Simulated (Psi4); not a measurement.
# M06-2X/aug-cc-pVDZ run of CH2ClF (chlorofluoromethane)

Aim: the vertical electron affinity of CH2ClF (chlorofluoromethane) at M06-2X/aug-cc-pVDZ, from 2 runs. 

The results are computed with Psi4 1.11.

1 further run of the same task is left out (set aside as unsound or not needed).

**The experiment to reproduce.**

NIST CCCBDB quotes, for the gas: dipole moment 1.82 D.

The results are compared with them further down.

**1. The structure to begin with**

CH2ClF: 5 atoms, total charge 0, spin state singlet. As SMILES, `FCCl`. The coordinates come from a PBE0-D4/def2-TZVP relaxation.

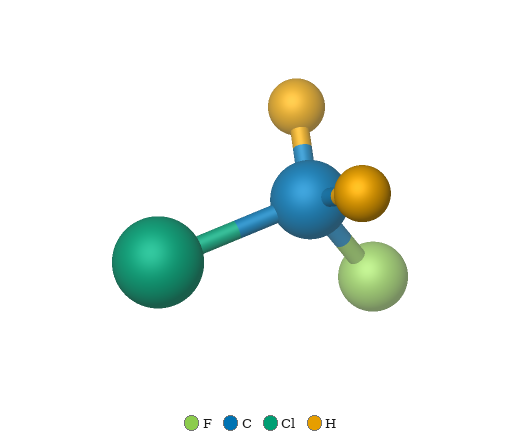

The structure, seen from a chosen angle (fluorine green, carbon blue, chlorine teal, hydrogen amber).

**2. Energy and gradient at M06-2X/aug-cc-pVDZ**

The input, run.py:

```python
import psi4

psi4.set_memory(2200000000)
psi4.set_num_threads(1)
psi4.set_output_file('psi4.out', False)

molecule = psi4.geometry("""
0 1
F     -1.83388472     1.05922929     1.44847507
C      0.15790551     0.16879034     0.10973640
Cl    -0.79929746    -2.32982444    -1.88606006
H      1.57249780    -0.57183113     1.40894200
H      0.90275996     1.67367374    -1.08107452
units au
symmetry c1
""")

options = {'basis': 'aug-cc-pVDZ', 'puream': True, 'e_convergence': 1e-09, 'd_convergence': 1e-08, 'scf_type': 'pk', 'dft_radial_points': 99, 'dft_spherical_points': 590}
psi4.set_options(options)

e, wfn = psi4.gradient("m06-2x", return_wfn=True)
psi4.oeprop(wfn, "LOWDIN_CHARGES", "WIBERG_LOWDIN_INDICES", "QUADRUPOLE", title="M06-2X")
print('gradient / Eh bohr^-1')
print(e.np.round(6))
print(f'energy = {wfn.energy():.10f} Eh')
for k, v in sorted(psi4.core.scalar_variables().items()):
    print(f'{k:45s} {v:18.10f}')
```

On the command line:

```bash
python run.py
```

psi4.out:

```text
[...]
  Running in c1 symmetry.
[...]
  Nuclear repulsion =  101.669889247299878
[...]
  Multiplicity = 1
[...]
  Nalpha       = 17
  Nbeta        = 17
[...]
    Number of basis functions: 91
[...]
   @RKS iter   1:  -599.25778103845937   -2.59649e-01   3.02649e-03 DIIS/ADIIS
[...]
   @RKS iter  11:  -599.29443010732621   -1.13687e-12   3.46573e-09 DIIS
[...]
    Orbital Energies [Eh]
    ---------------------
    Doubly Occupied:
       1A   -102.673124     2A    -25.286134     3A    -10.695769
       4A     -9.818934     5A     -7.540335     6A     -7.533628
       7A     -7.533213     8A     -1.385476     9A     -0.971057
      10A     -0.786159    11A     -0.623491    12A     -0.620461
      13A     -0.583774    14A     -0.476113    15A     -0.455221
      16A     -0.393827    17A     -0.376188
[...]
  @RKS Final Energy:  -599.29443010732621
   => Energetics <=
    Nuclear Repulsion Energy =            101.6698892472998779
    One-Electron Energy =               -1029.0373772093621483
    Two-Electron Energy =                 349.3994686359523030
    DFT Exchange-Correlation Energy =     -21.3264107812163246
    Empirical Dispersion Energy =           0.0000000000000000
    VV10 Nonlocal Energy =                  0.0000000000000000
    Total Energy =                       -599.2944301073262068
[...]
  -Total Gradient:
     Atom            X                  Y                   Z
    ------   -----------------  -----------------  -----------------
       1        0.006243084764    -0.001531119069    -0.003059535393
       2       -0.007211008505    -0.001672724460     0.000428873884
       3        0.002847582559     0.004391081985     0.003194147935
       4       -0.001422811215     0.001183082991    -0.002226586647
       5       -0.000374085344    -0.002334268514     0.001673351388
[...]
 Multipole Moments:
 ------------------------------------------------------------------------------------
     Multipole            Electronic (a.u.)      Nuclear  (a.u.)        Total (a.u.)
 ------------------------------------------------------------------------------------
 L = 1.  Multiply by 2.5417464519 to convert [e a0] to [Debye]
 Dipole X            :         -1.8544110            2.5379658            0.6835548
 Dipole Y            :         -0.8870495            1.1537883            0.2667388
 Dipole Z            :         -0.3011639            0.3578521            0.0566883
 Magnitude           :                                                    0.7359418
 L = 2.  Multiply by 1.3450342976 to convert [e a0^2] to [Debye ang]
 Quadrupole XX       :        -41.2873192           23.8350996          -17.4522196
 Quadrupole XY       :          8.1850184           -6.8989138            1.2861046
[...]
```

The script printed:

```text
gradient / Eh bohr^-1
[[ 0.006243 -0.001531 -0.00306 ]
 [-0.007211 -0.001673  0.000429]
 [ 0.002848  0.004391  0.003194]
 [-0.001423  0.001183 -0.002227]
 [-0.000374 -0.002334  0.001673]]
energy = -599.2944301073 Eh
CURRENT ENERGY                                   -599.2944301073
CURRENT REFERENCE ENERGY                         -599.2944301073
DD SOLVATION ENERGY                                 0.0000000000
DFT FUNCTIONAL TOTAL ENERGY                      -599.2944301073
DFT TOTAL ENERGY                                 -599.2944301073
DFT VV10 ENERGY                                     0.0000000000
DFT XC ENERGY                                     -21.3264107812
GRID ELECTRONS ALPHA                               16.9999999360
GRID ELECTRONS BETA                                16.9999999360
GRID ELECTRONS TOTAL                               33.9999998720
NUCLEAR REPULSION ENERGY                          101.6698892473
ONE-ELECTRON ENERGY                             -1029.0373772094
PCM POLARIZATION ENERGY                             0.0000000000
PE ENERGY                                           0.0000000000
SCF ITERATION ENERGY                             -599.2944301073
SCF ITERATIONS                                     11.0000000000
SCF TOTAL ENERGY                                 -599.2944301073
TWO-ELECTRON ENERGY                               349.3994686360
XC GRID RADIAL POINTS                              99.0000000000
XC GRID SPHERICAL POINTS                          590.0000000000
XC GRID TOTAL POINTS                           282715.0000000000
```

It took 24 s on 1 thread of Intel Xeon 6975P-C (Granite Rapids), shared host; peak memory 1.3 GiB.

**3. The doublet anion, same level**

The input, job.json:

```json
{
  "schema_name": "qcschema_input",
  "schema_version": 1,
  "molecule": {
    "schema_name": "qcschema_molecule",
    "schema_version": 2,
    "symbols": ["F", "C", "Cl", "H", "H"],
    "geometry": [-1.83388472, 1.05922929, 1.44847507, 0.15790551, 0.16879034, 0.1097364, -0.79929746, -2.32982444, -1.88606006, 1.5724978, -0.57183113, 1.408942, 0.90275996, 1.67367374, -1.08107452],
    "molecular_charge": -1,
    "molecular_multiplicity": 2,
    "fix_symmetry": "c1"
  },
  "driver": "gradient",
  "model": {
    "method": "m06-2x",
    "basis": "aug-cc-pVDZ"
  },
  "keywords": {
    "reference": "uks",
    "puream": true,
    "e_convergence": 1e-09,
    "d_convergence": 1e-08,
    "scf_type": "pk",
    "dft_radial_points": 99,
    "dft_spherical_points": 590,
    "maxiter": 100
  }
}
```

On the command line:

```bash
psi4 --qcschema job.json -n 1 --memory 2200MB
```

stdout:

```text
[...]
  Running in c1 symmetry.
[...]
  Nuclear repulsion =  101.669889247299878
[...]
  Multiplicity = 2
[...]
  Nalpha       = 18
  Nbeta        = 17
[...]
    Number of basis functions: 91
[...]
   @UKS iter   1:  -599.03596035838098   -3.78287e-02   5.60535e-03 DIIS/ADIIS
[...]
   @UKS iter  19:  -599.26540288995159   -7.27596e-12   4.64786e-09 DIIS
[...]
   @S^2 Observed:                7.504235676E-01
[...]
    Orbital Energies [Eh]
    ---------------------
    Alpha Occupied:
       1A   -102.537473     2A    -25.147436     3A    -10.545338
       4A     -9.683293     5A     -7.404554     6A     -7.398240
       7A     -7.397819     8A     -1.246866     9A     -0.833204
      10A     -0.643408    11A     -0.479404    12A     -0.478072
      13A     -0.446449    14A     -0.333538    15A     -0.316223
      16A     -0.259385    17A     -0.238427    18A      0.052597
    Alpha Virtual:
      19A      0.122545    20A      0.138831    21A      0.156535
      22A      0.182504    23A      0.210987    24A      0.222769
      25A      0.222790    26A      0.229031    27A      0.253193
[...]
  @UKS Final Energy:  -599.26540288995159
   => Energetics <=
    Nuclear Repulsion Energy =            101.6698892472998779
    One-Electron Energy =               -1033.7398303076877255
    Two-Electron Energy =                 354.1717922885987946
    DFT Exchange-Correlation Energy =     -21.3672541181626272
    Empirical Dispersion Energy =           0.0000000000000000
    VV10 Nonlocal Energy =                  0.0000000000000000
    Total Energy =                       -599.2654028899515879
[...]
 Multipole Moments:
 ------------------------------------------------------------------------------------
     Multipole            Electronic (a.u.)      Nuclear  (a.u.)        Total (a.u.)
 ------------------------------------------------------------------------------------
 L = 1.  Multiply by 2.5417464519 to convert [e a0] to [Debye]
 Dipole X            :         -5.2206786            2.5379658           -2.6827128
 Dipole Y            :         -2.7454814            1.1537883           -1.5916931
 Dipole Z            :         -1.0716662            0.3578521           -0.7138140
 Magnitude           :                                                    3.1999946
[...]
  -Total Gradient:
     Atom            X                  Y                   Z
    ------   -----------------  -----------------  -----------------
       1        0.010855482745    -0.001345972767    -0.004133182007
       2       -0.010816975983    -0.005839059966    -0.002358393056
       3        0.005749275658     0.008590801966     0.006200989353
       4       -0.003586259826     0.001783466765    -0.002589950301
       5       -0.002113396571    -0.003155920708     0.002886875879
[...]
```

The result, in JSON:

```text
{
 "driver": "gradient",
 "model": {
  "method": "m06-2x",
  "basis": "aug-cc-pVDZ"
 },
 "success": true,
 "return_result": [0.01085548274519825, -0.0013459727665102866, -0.004133182006514177, -0.010816975983465912, -0.00583905996610865, -0.0023583930564604685, 0.005749275657983877, 0.00859080196593233, 0.0062009893532976035, -0.003586259826135793, 0.0017834667652919974, -0.0025899503013196157, -0.0021133965707037447, -0.003155920708274404, 0.002886875879140771],
 "properties": {
  "calcinfo_nbasis": 91,
  "calcinfo_nmo": 91,
  "calcinfo_nalpha": 18,
  "calcinfo_nbeta": 17,
  "calcinfo_natom": 5,
  "nuclear_repulsion_energy": 101.66988924729988,
  "return_energy": -599.2654028899516,
  "return_gradient": [0.01085548274519825, -0.0013459727665102866, -0.004133182006514177, -0.010816975983465912, -0.00583905996610865, -0.0023583930564604685, 0.005749275657983877, 0.00859080196593233, 0.0062009893532976035, -0.003586259826135793, 0.0017834667652919974, -0.0025899503013196157, -0.0021133965707037447, -0.003155920708274404, 0.002886875879140771],
  "scf_one_electron_energy": -1033.7398303076877,
  "scf_two_electron_energy": 354.1717922885988,
  "scf_xc_energy": -21.367254118162627,
  "scf_dipole_moment": [-2.6827128408844905, -1.5916930906374884, -0.7138140342748451],
  "scf_total_energy": -599.2654028899516,
  "scf_total_gradient": [0.01085548274519825, -0.0013459727665102866, -0.004133182006514177, -0.010816975983465912, -0.00583905996610865, -0.0023583930564604685, 0.005749275657983877, 0.00859080196593233, 0.0062009893532976035, -0.003586259826135793, 0.0017834667652919974, -0.0025899503013196157, -0.0021133965707037447, -0.003155920708274404, 0.002886875879140771],
  "scf_iterations": 19
 }
}
```

Wall time 47 s (1 thread of Intel Xeon 6975P-C (Granite Rapids), shared host); peak memory 1.4 GiB.

**4. Results**

At M06-2X/aug-cc-pVDZ:

```
                                         quantity          value
                     singlet CH2ClF: total energy  -599.29443 Eh
                    singlet CH2ClF: dipole moment         1.87 D
                      singlet CH2ClF: HOMO energy      -10.24 eV
                      singlet CH2ClF: LUMO energy       -0.13 eV
                    singlet CH2ClF: HOMO–LUMO gap       10.11 eV
         singlet CH2ClF: largest force on an atom     0.381 eV/Å
                      doublet anion: total energy  -599.26540 Eh
doublet anion: HOMO energy (highest over α and β)        1.43 eV
 doublet anion: LUMO energy (lowest over α and β)        3.33 eV
                              doublet anion: ⟨S²⟩          0.750
          doublet anion: largest force on an atom     0.644 eV/Å
vertical electron affinity (to the doublet anion)      -0.790 eV
```

What this shows: The anion lies 0.79 eV (18.2 kcal/mol) above the neutral: the electron isn't bound at this level, and such a value depends on the basis. The largest force (singlet CH2ClF) is 0.38 eV/Å: the shape isn't a stationary point for this species at this level. At M06-2X/aug-cc-pVDZ: Experiment gives 1.82 D for the dipole moment (NIST CCCBDB), so the computed value is 0.05 D (2.8 %) too high. The HOMO (doublet anion) lies at positive energy, 1.43 eV; only total energies tell whether the electron is bound.
